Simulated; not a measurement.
**Hg₃S₃ (charge +1): single-point calculation**

System: Hg₃S₃, charge +1, multiplicity 2.
Method: UHF-MP2, frozen core/def2-TZVP.

The geometry comes from this level: r2SCAN-D4/def2-SVP.

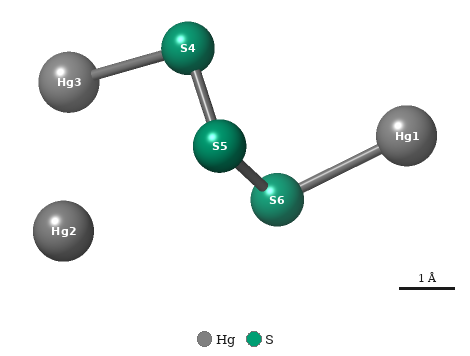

Figure 1. The structure (ball-and-stick view, seen on its broad side; atoms are numbered from 1 in the order of the input). Sticks mark near contacts.

Input:
```yaml
crystal:
  periodic: [false, false, false]
  atoms:
    - {symbol: Hg, position_ang: [-2.507631, 0.375219, 2.778280]}
    - {symbol: Hg, position_ang: [1.987162, 1.331470, -1.957714]}
    - {symbol: Hg, position_ang: [0.512858, -1.176030, -2.546196]}
    - {symbol: S, position_ang: [0.181723, -1.767055, -0.008054]}
    - {symbol: S, position_ang: [0.683512, -0.033811, 0.838194]}
    - {symbol: S, position_ang: [-0.857624, 1.270217, 0.895501]}
basis:
  gaussian: {orbitals: def2-TZVP, initial_orbitals: start.molden}
total_charge: 1
magnetization: {spin_polarized: true, initial_magnetization: 1}
correlation: {method: mp2}
scf: {omitted_lower_state_checks: [starts]}
output: {orbitals: {seedname: orbitals}}
```

Run on 4 threads of Arm Neoverse N1, 23 GiB of memory available, shared host.

Launched with:
```bash
dft run in.yaml --threads 4 --pin off --events-out ev --progress --plain --max-ram 4787MiB
```

What the program printed:
```
Functional definition: HF
  name "HF"
  cite "Fock, Z. Phys. 61, 126 (1930) doi:10.1007/BF01340294"
  parent pbe
  exchange = exact_x
  correlation = 0
these checks for a lower state are left out or cut short: starts
1776 factors; integrals over basis functions are off by at most 5.8e-4 eV
mean field evaluation 1: about -44896.7345 eV, gradient 3.0e1 eV
mean field evaluation 2: about -44898.3864 eV, gradient 2.2e0 eV
mean field evaluation 4: about -44898.7545 eV, gradient 1.2e-1 eV
mean field evaluation 8: about -44898.8064 eV, gradient 7.3e-4 eV
mean field -44898.80640671 eV, -1650.0007019425 hartree, gradient 1.0e-5 eV, S^2 1.439197; 0 other end points of the search recorded, 0 dependent functions left out
15 core orbitals not correlated: weight in the atoms' cores, before any rotation towards them, 1.000 or more for the frozen orbitals, at most 0.000 for the correlated occupied ones
reference -44898.80640671 eV, -1650.0007019425 hartree; 39, 38 occupied and 186, 187 virtual orbitals, 1776 factors
second order -49.28701482 eV of doubles, -0.00000000 eV of singles
Total energy: -44948.09342153 eV, -1651.8119663292 hartree
Checks for a lower state left out: starts
```

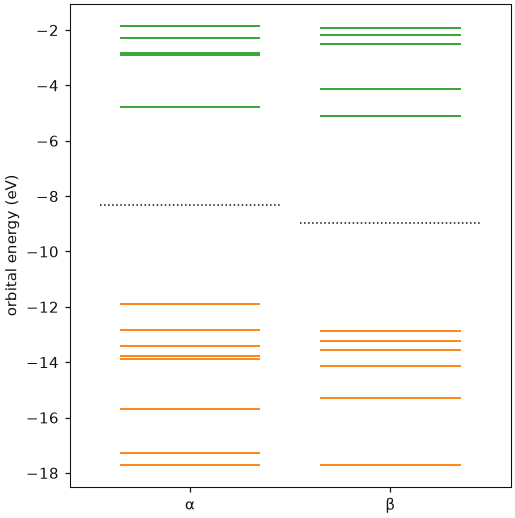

Figure 2. Orbital energies near the frontier for α and β spins; the dotted line parts filled from empty levels, and levels within 0.02 eV of each other stand side by side. α: highest filled −11.88 eV, lowest empty −4.79 eV, 7.09 eV apart; β: highest filled −12.86 eV, lowest empty −5.10 eV, 7.76 eV apart.

Summary:

- outcome: converged
- total energy: −44948.0934 eV
- mean-field energy: −44898.8064 eV
- ⟨S²⟩: 1.439
- SCF solution under orbital rotations: stable
- HOMO (either spin): −11.88 eV
- LUMO (either spin): −5.10 eV
- wall time: 28 s (CPU time 1.8 min)
- peak memory: 0.97 GiB

Notes:

⟨S²⟩ is 1.44 against 0.75 for a pure state: the solution is spin-contaminated.
